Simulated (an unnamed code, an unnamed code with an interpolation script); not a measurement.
# From a coarse GW mesh to bands everywhere: KSnSb (P6_3mc)

G0W0 gives levels on a mesh alone; what do the bands of KSnSb (P6_3mc) look like between the points?

Calculated with the unnamed code; LDA, Wannier functions and G0W0, plane waves, PAW.

## (1) Set-up

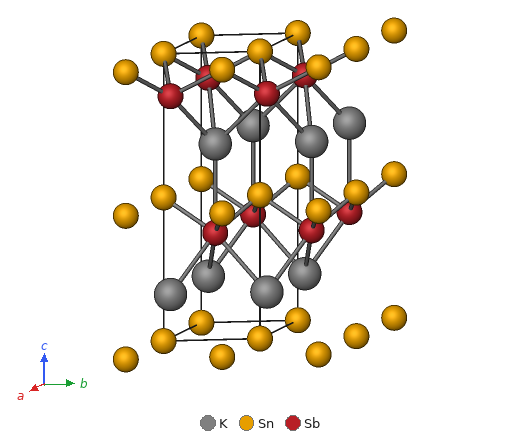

Start, viewed slightly off an axis; potassium grey, tin orange, antimony red. 2×2×1 cells are drawn. Bonds to atoms that aren't drawn are left out. Some periodic images of atoms are drawn too.

The cell and positions come from the Crystallography Open Database and are kept as given unless a step says otherwise. Spin-orbit coupling is left out unless a step names it.

## (2) LDA bands

The cheap functional maps the bands first; the places of the edges decide which points the dearer methods must see.

This step: DFT, LDA, plane waves, PAW; PAW set soft_1.

Input file input.yaml:

```yaml
crystal:
  lattice:
    - [4.35, 0.0, 0.0]
    - [-2.175, 3.7672105065, 0.0]
    - [0.0, 0.0, 13.141]
  atoms:
    - { symbol: K, position: [0.3333333333, 0.6666666667, 0.7018] }
    - { symbol: K, position: [0.6666666667, 0.3333333333, 0.2018] }
    - { symbol: Sn, position: [0.0, 0.0, 0.0] }
    - { symbol: Sn, position: [0.0, 0.0, 0.5] }
    - { symbol: Sb, position: [0.3333333333, 0.6666666667, 0.3923] }
    - { symbol: Sb, position: [0.6666666667, 0.3333333333, 0.8923] }
kpoints:
  mp_grid: { grid: [6, 6, 2] }
  band_path:
    path:
      - [[0.0, 0.0, 0.0], [0.5, 0.0, 0.0], [0.33333333, 0.33333333, 0.0], [0.0, 0.0, 0.0], [0.0, 0.0, 0.5], [0.5, 0.0, 0.5], [0.33333333, 0.33333333, 0.5], [0.0, 0.0, 0.5]]
      - [[0.5, 0.0, 0.5], [0.5, 0.0, 0.0]]
      - [[0.33333333, 0.33333333, 0.5], [0.33333333, 0.33333333, 0.0]]
    npoints: 10
hamiltonian:
  xc: lda
  pseudopotentials: { kind: paw, paw: { folder: soft_1 }, xc_functional: pbe }
scf:
  occupations: { method: fermi_dirac, width: 0.02 }
  n_extra_bands: 114
output:
  eigenvalues: true
  forces: true
  stress: true
  fatbands: true
  write_density: true
  write_potential: true
  elf: true
  volumetric_format: npy
```

Run with:

```bash
$ dft run input.yaml --threads 2 --pin off --max-ram 92160MiB --backend cuda --events-out ev --progress --plain --runs-dir out --devices 1 --max-vram 13GiB
```

Numbers of over 12 decimals in the logs are rounded to 6 here.

Output:

```text
scf.n_extra_bands = 114 over 38 filled bands (N_el = 76.0): the run solves 152 bands
GPUs: using 1 of 1 available (devices: 1).
Engine: dft, x86_64-unknown-linux-gnu
Pseudopotentials: kind: paw
Pseudopotential: K, paw, valence charge 9, recommended cutoff 420 eV (normal), soft_1/K.paw
Pseudopotential: Sn, paw, valence charge 14, recommended cutoff 420 eV (normal), soft_1/Sn.paw
Pseudopotential: Sb, paw, valence charge 15, recommended cutoff 420 eV (normal), soft_1/Sb.paw
Functional definition: SPW92
  exchange = slater_x
  correlation = pw_c
device memory: the entry about to start is reckoned to put 4.6 GiB on a device that reports 45.9 GiB free (of which the cap on the GPU budget leaves the run 13.0 GiB)
GPU FFT provider: cuFFT
GPU libraries: cuBLAS 13.8.2, cuFFT 12.4.0, cuSOLVER 12.3.4
Crystal: 6 atoms, lattice volume = 215.346 Å³
Basis set: ecut = 420 eV, 4225 PW (Γ)
Bands: 152, of which v1, the nominal top of the filled ones, is band 38 counted from 1 (37 counted from 0)
Symmetry: 12 space group operations
Space group: P63mc (ITA 186), of the structure as read, at distance tolerance 6.0e-5 Å
k-points: 14 of 72
Non-local potential: K, projectors of the file, l = 0: 3, l = 1: 2, l = 2: 2
Non-local potential: Sn, projectors of the file, l = 0: 2, l = 1: 2, l = 2: 2, l = 3: 1
Non-local potential: Sb, projectors of the file, l = 0: 2, l = 1: 2, l = 2: 2, l = 3: 1
PAW form: soft (Blöchl's): semilocal exchange-correlation on the pseudo side does not see the compensation charge
PAW frozen core: K, regenerated for the run's functional, and the local potential with it (the file was generated under x = pbe(κ = 0.804, μ = 0.219515), c = pbe(β = 0.066725))
PAW frozen core: Sn, regenerated for the run's functional, and the local potential with it (the file was generated under x = pbe(κ = 0.804, μ = 0.219515), c = pbe(β = 0.066725))
PAW frozen core: Sb, regenerated for the run's functional, and the local potential with it (the file was generated under x = pbe(κ = 0.804, μ = 0.219515), c = pbe(β = 0.066725))
PAW one-centre angular grid: K, 110 points (default); XC on 64 Gauss nodes
PAW one-centre angular grid: Sn, 590 points (default); XC on 64 Gauss nodes
PAW one-centre angular grid: Sb, 590 points (default); XC on 64 Gauss nodes
Initial density: superposition of atomic densities (chi_scale 0.1, normalization cell, long waves kept (reshape's long-wave potential 0.04 eV rms))
Initial wavefunctions: pseudopotential atomic-orbital guess
GPU buffer pool allocated for 81000 grid points (all kernels)
GPU transforms: local potential and band sums: pruned to the plane-wave sphere, on 30×30×90
Functional: x = slater, c = lda
SCF iter   1: F=—  HF=-27427.339320 eV  |F-HF|=—  |Δ(HF+E_count)|=         —  Δρ=2.98e-2  dr2=5.08e0  ethr=3.10e-3  ⟨swp⟩=5.4  Hψ=10149  notcnv=0  defer=974
preconditioner: auto → Resta (q_TF=auto, 2.294 Å⁻¹)  ε∞=1.3  [insulator: Δε(μ)=0.104 eV  Ē_g=21.500 eV  σ=0.020 eV  W_gap=0.86  n_scr=50 (ndim 8)  ℏωp=11.3 eV  f_vac=0.000  D(μ)=0.31/eV (n_scr^D=2)  ε∞_Penn≈1.3]
SCF iter   2: F=—  HF=-27425.579208 eV  |F-HF|=—  |Δ(HF+E_count)|=    1.76e0  Δρ=9.50e-3  dr2=2.22e-1  ethr=3.10e-3  ⟨swp⟩=3.0  Hψ=2964  notcnv=0  defer=1488
SCF iter   3: F=—  HF=-27425.524649 eV  |F-HF|=—  |Δ(HF+E_count)|=   5.46e-2  Δρ=3.99e-3  dr2=3.03e-2  ethr=2.91e-4  ⟨swp⟩=2.0  Hψ=1327  notcnv=0  defer=1488
SCF iter   4: F=—  HF=-27425.522687 eV  |F-HF|=—  |Δ(HF+E_count)|=   1.96e-3  Δρ=9.89e-4  dr2=4.16e-3  ethr=3.98e-5  ⟨swp⟩=3.0  Hψ=1196  notcnv=0  defer=1488
SCF iter   5: F=—  HF=-27425.522290 eV  |F-HF|=—  |Δ(HF+E_count)|=   3.97e-4  Δρ=2.60e-4  dr2=3.75e-4  ethr=5.48e-6  ⟨swp⟩=2.0  Hψ=969  notcnv=0  defer=1488
SCF iter   6: F=—  HF=-27425.521772 eV  |F-HF|=—  |Δ(HF+E_count)|=   5.19e-4  Δρ=6.97e-5  dr2=1.27e-5  ethr=4.94e-7  ⟨swp⟩=2.0  Hψ=864  notcnv=0  defer=1488
SCF iter   7: F=—  HF=-27425.521994 eV  |F-HF|=—  |Δ(HF+E_count)|=   2.23e-4  Δρ=1.31e-5  dr2=3.94e-7  ethr=1.67e-8  ⟨swp⟩=2.1  Hψ=2157  notcnv=0  defer=1488
SCF iter   8: F=-27425.521994 eV  HF=-27425.521994 eV  |F-HF|=1.94e-9  |Δ(HF+E_count)|=   1.02e-7  Δρ=3.15e-6  dr2=1.75e-8  ethr=1.32e-10  ⟨swp⟩=23.7  Hψ=22791  notcnv=0
SCF 1 converged in 8 iterations: F = -27425.521994 eV  dr2 = 1.75e-8
[...]
device memory: the entry about to start is reckoned to put 4.2 GiB on a device that reports 39.9 GiB free (of which the cap on the GPU budget leaves the run 13.0 GiB)
NSCF: frozen V_eff on 93 k-points
SCF converged after 8 iterations
Free energy (F): -27425.521994 eV
Harris-Foulkes:  -27425.521994 eV  (|F-HF|=1.94e-9)
Internal energy: -27425.521992 eV  (E = F + TS)
E sigma→0 (E₀):  -27425.521993 eV
Entropy (-TS):   -0.000002 eV (-0.000 meV/atom)
Fermi energy:    6.583182 eV
--- Per-component energies (eV) ---
  E_band       = -889.330676
  E_kinetic    = 1175.652834
  E_local      = -7970.682085  (includes V_loc(G=0)·N_el)
  E_nonlocal   = 1119.750170
  E_hartree    = 3447.411525
  E_xc         = -712.356872
  E_vxc        = -671.324251  (∫ρ·V_xc dr)
  E_paw        = -18729.741449  (= ΣΔE_a)
  E_vpaw       = -1437.555842  (= ΣTr[D̂ρ^β])
  E_aug_tail   = 0.000792  (compensation charges beyond the density's cutoff)
  E_ewald      = -5758.039312
  E_core_change = 2.482404  (= ΣΔE_core)
  E_smearing   = -0.000002  (= −TS)
  E_closure    = -0.000000  (closes the sum)
  Σ components = -27425.521994   (vs F -27425.521994, Δ=0.00e0)
--- Forces (eV/Å), atoms counted from 1 ---
  atom   1  K      0.00000000    -0.00000000     0.02349824
  atom   2  K      0.00000000     0.00000000     0.02349824
  atom   3  Sn     0.00000000    -0.00000000     0.01671850
  atom   4  Sn     0.00000000     0.00000000     0.01671850
  atom   5  Sb     0.00000000    -0.00000000    -0.04022581
  atom   6  Sb     0.00000000     0.00000000    -0.04022581
  max |Σ_I F_I| component: 1.81e-5 eV/Å
--- Stress (GPa, compression-positive) ---
       -0.844422      -0.000000       0.000000
        0.000000      -0.844422      -0.000000
        0.000000      -0.000000      -1.437210
  P = ⅓ Tr σ = -1.0420 GPa (-10.420 kbar)
--- Band table (eV; the first three rows and the last of 14) ---
  k-point 0: bands = [... 34 lower, 5.8699, 5.9420, 5.9420, 6.4081, 6.7656, 7.3873, 8.7645, 8.7645, ... 110 higher]
  k-point 1: bands = [... 34 lower, 5.9050, 5.9050, 5.9050, 5.9050, 7.2636, 7.2636, 8.8944, 8.8944, ... 110 higher]
  k-point 2: bands = [... 34 lower, 5.0721, 5.4228, 5.4707, 6.2955, 7.5133, 7.9100, 8.5871, 9.0833, ... 110 higher]
  k-point 13: bands = [... 34 lower, 4.3048, 4.3048, 4.7468, 4.7468, 7.5220, 7.5220, 9.0037, 9.0037, ... 110 higher]
```

The job ended after 29 s (1 × NVIDIA H100 80GB HBM3 (shared by 6 runs) with 2 threads of AMD EPYC 7R13 (Zen 3), shared host; peak memory 1.2 GiB).

This step gave:

- pressure: -1.042 GPa
- filled bands: 38
- gap: 0.2693 eV
- valence top at: k = (0.033, 0.033, 0.000)
- conduction bottom at: Γ
- least direct gap: 0.3576 eV

The gap is indirect, with the least direct gap 0.09 eV higher.

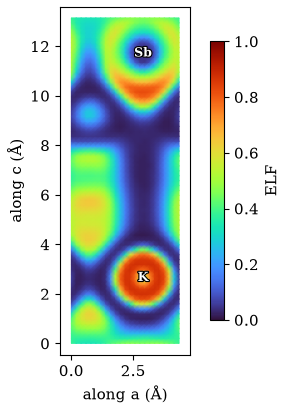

ELF in the ac plane at fractional y = 0.333, with atoms of K and Sb within 0.2 Å of it. It is the smooth field of the valence electrons, not physical close to the nuclei.

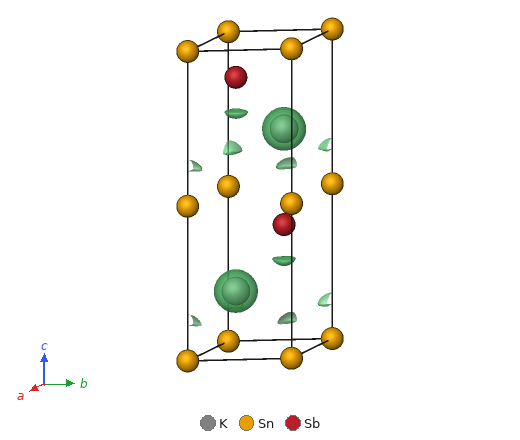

Surface of ELF = 0.8.

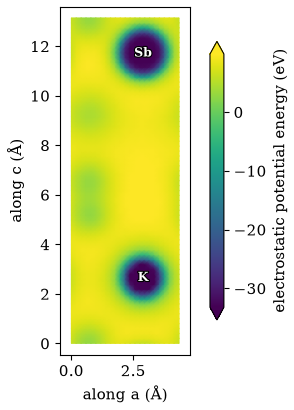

Electrostatic potential energy in the ac plane at fractional y = 0.333, with atoms of K and Sb within 0.2 Å of it. With pseudopotentials it is smooth inside the atoms' cores, unlike the true potential.

## (3) Wannier functions (Sb:5p Sn:5p) on 12×12×4

Localised functions give a small Hamiltonian that interpolates between mesh points at no cost.

This step: maximally localised Wannier functions, LDA, plane waves, PAW; PAW set soft_1.

input.yaml, the sections that differ from step 2:

```yaml
kpoints:
  mp_grid: { grid: [6, 6, 2] }
scf:
  occupations: { method: fixed }
  n_extra_bands: 114
output:
  wannier:
    kmesh: [12, 12, 4]
    projections: [{ species: Sb, l: p, shell: 5 }, { species: Sn, l: p, shell: 5 }]
    minimise: true
    write_hr: true
    seedname: w
    conv_tol: 1.0e-06
    max_iter: 20000
    stability_check: false
    disentanglement:
      window: [2.74, 11.77]
      frozen_window: [2.74, 8.77]
      conv_tol: 1.0e-08
# crystal, hamiltonian: as in step 2
```

Output:

```text
[...]
GPUs: using 1 of 1 available (devices: 1).
[...]
GPU FFT provider: cuFFT
GPU libraries: cuBLAS 13.8.2, cuFFT 12.4.0, cuSOLVER 12.3.4
Crystal: 6 atoms, lattice volume = 215.346 Å³
Basis set: ecut = 420 eV, 4225 PW (Γ)
Bands: 152, of which v1, the nominal top of the filled ones, is band 38 counted from 1 (37 counted from 0)
Symmetry: 12 space group operations
[...]
k-points: 14 of 72
[...]
GPU buffer pool allocated for 81000 grid points (all kernels)
[...]
SCF iter   1: F=—  HF=-27427.339465 eV  |F-HF|=—  |Δ(HF+E_count)|=         —  Δρ=2.98e-2  dr2=5.09e0  ethr=3.10e-3  ⟨swp⟩=4.4  Hψ=7469  notcnv=0  defer=1563
[...]
SCF iter   8: F=-27425.521994 eV  HF=-27425.521994 eV  |F-HF|=3.47e-8  |Δ(HF+E_count)|=   3.75e-7  Δρ=6.34e-6  dr2=9.12e-8  ethr=1.32e-10  ⟨swp⟩=17.3  Hψ=21469  notcnv=0
SCF 1 converged in 8 iterations: F = -27425.521994 eV  dr2 = 9.12e-8
[...]
NSCF: frozen V_eff on 14 k-points
the band table was solved once the SCF had ended and its energy, with any forces and stress, was formed, with the checks that follow a solve (7931 applications of the Hamiltonian). They found nothing against the state; the energy, forces and stress were not computed again (output.eigenvalues in the input reference)
[...]
the Wannier pass solved 60 of the 576 points of its mesh, and has the states at the others by symmetry: states obtained by the crystal's operations at points that were solved too leave a residual of 3.99e-13 eV (read by the count's bands and the next), within 4.76e-6 eV
SCF converged after 8 iterations
Free energy (F): -27425.521994 eV
[...]
Internal energy: -27425.521994 eV  (E = F + TS)
E sigma→0 (E₀):  -27425.521994 eV
Fermi energy:    6.407971 eV
[...]
--- Band table (eV; the first three rows and the last of 14) ---
  k-point 0: bands = [... 34 lower, 5.8698, 5.9418, 5.9418, 6.4080, 6.7655, 7.3871, 8.7644, 8.7644, ... 110 higher]
  k-point 1: bands = [... 34 lower, 5.9048, 5.9048, 5.9048, 5.9048, 7.2634, 7.2634, 8.8943, 8.8943, ... 110 higher]
  k-point 2: bands = [... 34 lower, 5.0721, 5.4226, 5.4705, 6.2955, 7.5132, 7.9099, 8.5871, 9.0832, ... 110 higher]
  k-point 13: bands = [... 34 lower, 4.3048, 4.3048, 4.7467, 4.7467, 7.5220, 7.5220, 9.0037, 9.0037, ... 110 higher]
Wannier search: line search 1 of at most 20000: gauge-dependent spread (as the search counts it) 5.6694782 Å², largest recent change 4.5e-1 Å² against conv_tol 1.0e-6 Å², 0 stops escaped
[...]
```

It took 67 s on 1 × NVIDIA H100 80GB HBM3 (shared by 6 runs) with 2 threads; peak memory 2.6 GiB; 84 s of CPU time.

This step gave:

* gauge-invariant spread: 69.54 Å²
* diagonal spread: 0.4230 Å²
* off-diagonal spread: 3.994 Å²
* total spread: 73.95 Å²
* least projectability: 0.2699
* localisation steps: 2280
* disentanglement steps: 83
* r.m.s. interpolation error: 0.001262 eV
* r.m.s. error near the gap: 0.001452 eV

Near the gap the model misses directly solved bands by 1.5 meV r.m.s. and by 12 meV at most in the window tested. This tests the starting bands, not the corrections carried with them.

Wannier functions, by row:

```csv
function,x (Å),y (Å),z (Å),spread (Å²),nearest atom,distance (Å)
1,0,2.506,4.894,5.916,Sb5,0.261
2,0,2.522,5.144,5.877,Sb5,0.015
3,0,2.507,5.144,5.889,Sb5,0.012
4,2.175,1.261,11.46,5.916,Sb6,0.261
5,2.175,1.245,11.71,5.877,Sb6,0.015
6,2.175,1.26,11.71,5.889,Sb6,0.012
7,0,-0.149,0.618,6.619,Sn3,0.635
8,0,-0.053,0.218,6.324,Sn3,0.225
9,0,0.204,0.272,6.352,Sn3,0.34
10,0,0.149,7.188,6.619,Sn4,0.635
11,0,0.053,6.789,6.324,Sn4,0.225
12,0,-0.204,6.843,6.352,Sn4,0.34
```

Frozen up to 2.27 eV; above it the model need not follow the bands. Electronic bands along the path, in eV, zero at the valence-band top:

```csv
point,band 35,band 36,band 37,band 38,band 39,band 40,band 41,band 42
Γ,-0.63,-0.55,-0.55,-0.09,0.27,0.89,2.27,2.27
M,-1.96,-1.91,-1.60,-1.60,0.70,0.96,1.39,2.03
K,-2.20,-2.20,-1.80,-1.69,1.11,1.11,2.12,2.85
Γ,-0.63,-0.55,-0.55,-0.09,0.27,0.89,2.27,2.27
A,-0.59,-0.59,-0.59,-0.59,0.77,0.77,2.40,2.40
L,-1.93,-1.93,-1.61,-1.61,0.88,0.88,1.69,1.69
H,-2.19,-2.19,-1.75,-1.75,1.03,1.03,2.57,2.57
A,-0.59,-0.59,-0.59,-0.59,0.77,0.77,2.40,2.40
jump to L,-1.93,-1.93,-1.61,-1.61,0.88,0.88,1.69,1.69
M,-1.96,-1.91,-1.60,-1.60,0.70,0.96,1.39,2.03
jump to H,-2.19,-2.19,-1.75,-1.75,1.03,1.03,2.57,2.57
K,-2.20,-2.20,-1.80,-1.69,1.11,1.11,2.12,2.85
```

The same for Kohn-Sham, solved directly:

```csv
point,band 35,band 36,band 37,band 38,band 39,band 40,band 41,band 42
Γ,-0.63,-0.55,-0.55,-0.09,0.27,0.89,2.27,2.27
M,-1.96,-1.91,-1.60,-1.60,0.70,0.96,1.39,2.03
K,-2.20,-2.20,-1.80,-1.69,1.11,1.11,2.12,2.64
Γ,-0.63,-0.55,-0.55,-0.09,0.27,0.89,2.27,2.27
A,-0.59,-0.59,-0.59,-0.59,0.77,0.77,2.40,2.40
L,-1.93,-1.93,-1.61,-1.61,0.88,0.88,1.69,1.69
H,-2.19,-2.19,-1.75,-1.75,1.03,1.03,2.51,2.51
A,-0.59,-0.59,-0.59,-0.59,0.77,0.77,2.40,2.40
L,-1.93,-1.93,-1.61,-1.61,0.88,0.88,1.69,1.69
M,-1.96,-1.91,-1.60,-1.60,0.70,0.96,1.39,2.03
H,-2.19,-2.19,-1.75,-1.75,1.03,1.03,2.51,2.51
K,-2.20,-2.20,-1.80,-1.69,1.11,1.11,2.12,2.64
```

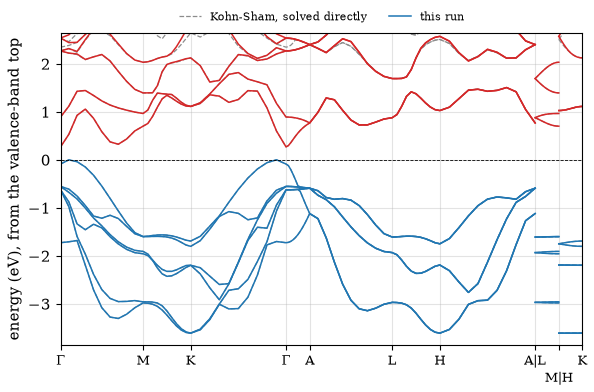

Electronic bands along the path; lines of filled and empty bands in two colours; dashed: Kohn-Sham, solved directly.

(Part 1 of 3 ends here.)

[Paths, hosts, dates, memory and timing lines, banners, echoed tables and standing remarks are left out of the program output.]

[Logs are printed without paths, hosts, clocks, repeated set-up lines and the standing remarks that a program may print on its own settings, such as how far it seeks lower states.]

[Runs of the session that timed out or met a known fault of the program may be left out.]

[Hosts, paths, dates, database ids (printed as entryN), source tags and the programs' standing remarks are cut or masked in the printed files.]
